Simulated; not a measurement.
MgFe$_{2}$O$_{3}$. A set of calculations on one system.

Space group I4/mmm; the calculation finds a residual pressure of about −9 GPa at this fixed cell; spin-polarised. It comes out metallic at this level (no Hubbard term), which in such compounds can be an artefact. Net moment 8.0 μB in the 6-atom cell of the calculation; other magnetic orders weren't tried. The cell comes from a database of computed structures, not from a measurement.

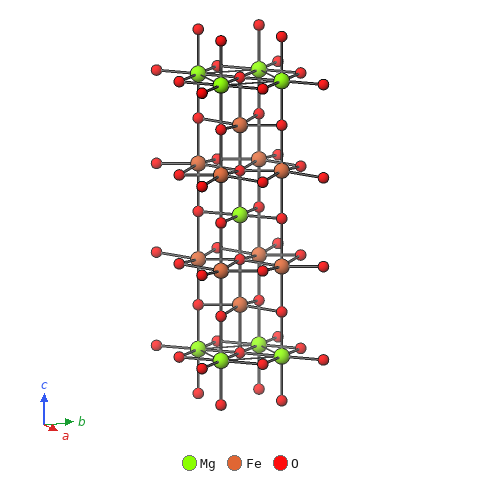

The conventional cell.

```
Mg Fe O
1.0
     2.97866    0.00000    0.00000
     0.00000    2.97866    0.00000
     0.00000    0.00000   12.88620
Mg Fe O
2 4 6
Direct
  0.00000 0.00000 0.00000
  0.50000 0.50000 0.50000
  0.00000 0.00000 0.32615
  0.50000 0.50000 0.82615
  0.50000 0.50000 0.17385
  0.00000 0.00000 0.67385
  0.50000 0.50000 0.00000
  0.00000 0.00000 0.50000
  0.50000 0.50000 0.33888
  0.00000 0.00000 0.83888
  0.00000 0.00000 0.16112
  0.50000 0.50000 0.66112
```

The calculation used an electronic-structure code, DFT LDA, scalar-relativistic, plane waves, PAW.

Core electrons are frozen (PAW), so the maps are meaningful between the atoms, not at the nuclei.

### 1. Bonding charge

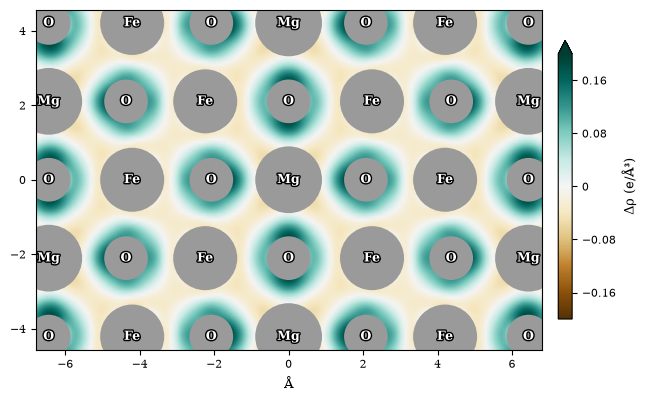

Density of the crystal less the sum of free-atom densities: a map on the (11̄0) plane of the conventional cell, with grey discs over the atomic cores. Cores are masked to 0.9 Å (Mg), 0.9 Å (Fe) and 0.6 Å (O).

Where does charge go when the atoms form this crystal?

Mg–O (2.08 Å): Δρ is +0.03 e/Å³ at the midpoint (close to a masked core, so read it with care).
- Fe–O (2.11 Å): Δρ is about zero at the midpoint (close to a masked core, so read it with care).
- Fe–Fe (2.88 Å): Δρ is −0.03 e/Å³ at the midpoint.
- Mg–Mg (2.98 Å): Δρ is −0.03 e/Å³ at the midpoint (this contact isn't in the plane drawn).
- Over the whole cell, outside the masked cores, the largest gain lies at the edge of the masked core of O, and the largest loss lies at the edge of the masked core of Mg.
- In all about 0.20 e an atom is rearranged against the free atoms.
- Bader charges: Mg +1.71, Fe +1.26 and O −1.54 to −1.34 e.

### 2. States by energy

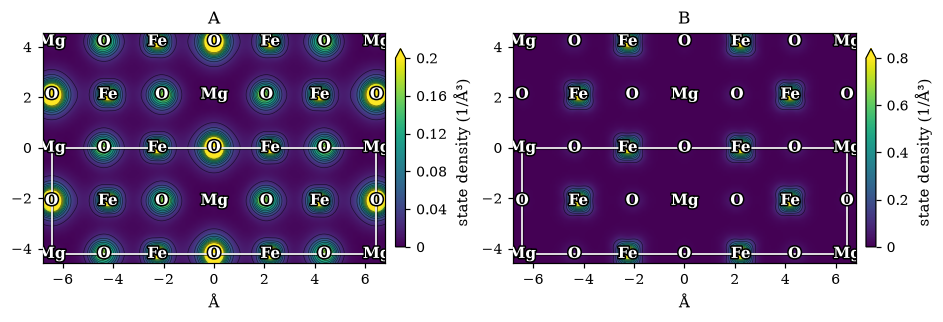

MgFe$_{2}$O$_{3}$: densities of the states in two energy windows, on the (11̄0) plane of the conventional cell.

Match the panels to the energy ranges (zero at the Fermi level): −5.8 to −2.9 eV and 0.0 to +1.2 eV.

Panel A: −5.8 to −2.9 eV, the middle third of the occupied valence band, mainly O 2p (65 %) and Fe 3d (30 %).
Panel B: 0.0 to +1.2 eV, the empty states just over the Fermi level, mainly Fe 3d (90 %).
The characters are Löwdin shares on a minimal set of atomic orbitals.

### 3. Taking out a sublattice

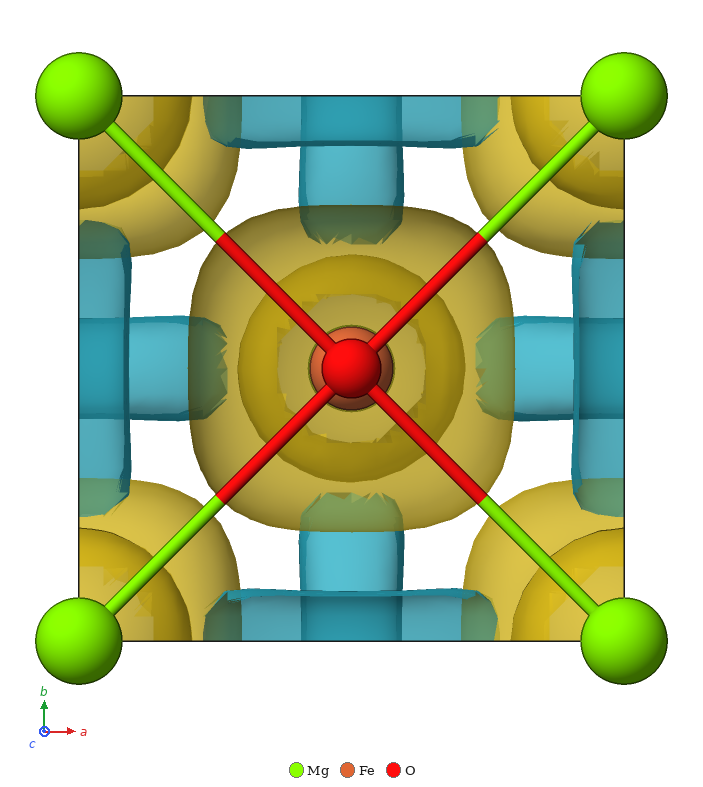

Density of the crystal less the densities of its Mg sublattice and of the rest (Fe and O), each computed alone with the atoms in place (the rest with spin, the Mg sublattice without): yellow surfaces at +0.04 and cyan ones at −0.04 e/Å³, in the conventional cell seen along the c axis (the regions close to the nuclei are left out). Cores are masked to 0.9 Å (Mg), 0.9 Å (Fe) and 0.6 Å (O).

How does charge move when the Mg sublattice is put in?

Over the whole cell, outside the masked cores, the largest gain lies at the edge of the masked core of O, and the largest loss, 0.06 e/Å³, lies 1.5 Å from a magnesium nucleus and 1.5 Å from an oxygen one.
- About 0.5 e is rearranged for each Mg atom.
- By Bader's partition Mg carries +1.71 e, so it gives electrons to the rest.

How much energy binds the Mg sublattice to the rest, with both frozen?

E(crystal) − E(Mg sublattice) − E(rest) is −8.1 eV for each Mg atom (negative: bound). The references are the frozen sublattices, not the elements, so this isn't a formation energy. A moment in a sublattice run without spin would make it less negative.

### 4. Change of volume

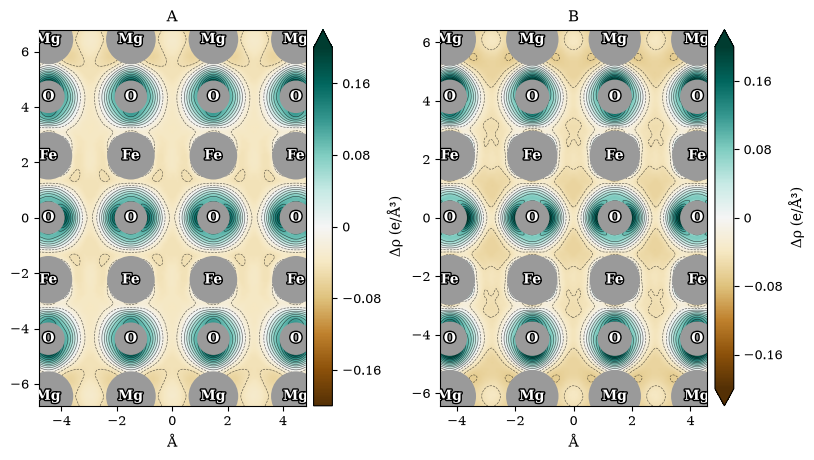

MgFe$_{2}$O$_{3}$: deformation density on the (010) plane of the conventional cell at two volumes, with the same fractional coordinates and one colour scale. Grey discs cover the cores.

Which panel is the larger cell, by how much, and what changes?

A is the larger cell: B has 85 % of the volume of A.
- The pressure is −9 GPa in A and 23 GPa in B.
- Bader charges in A: Mg +1.71, Fe +1.26 and O −1.54 to −1.34 e; in B: Mg +1.70, Fe +1.20 and O −1.51 to −1.29 e.
- The rearranged charge is 0.20 e an atom in A and 0.20 e in B.
- The net moment is 7.95 μB a cell in A and 6.56 μB in B.

### 5. Putting it together

Charge passes from Mg (Pauling electronegativity 1.31, the largest loss an atom) to O (3.44, the largest gain), the direction that the scale predicts; the Bader charges fall short of whole formal charges, as they usually do. The two pressures give a mean stiffness −ΔP/Δln V of about 196 GPa over this range, with the atoms held at their fractional positions.

Run times: 41 s (base cell), 11 s (state densities), 39 s (the rest), 3.1 s (sublattice Mg) and 41 s (scaled cell), on 2 threads of Arm Neoverse V1, with other jobs on the host.
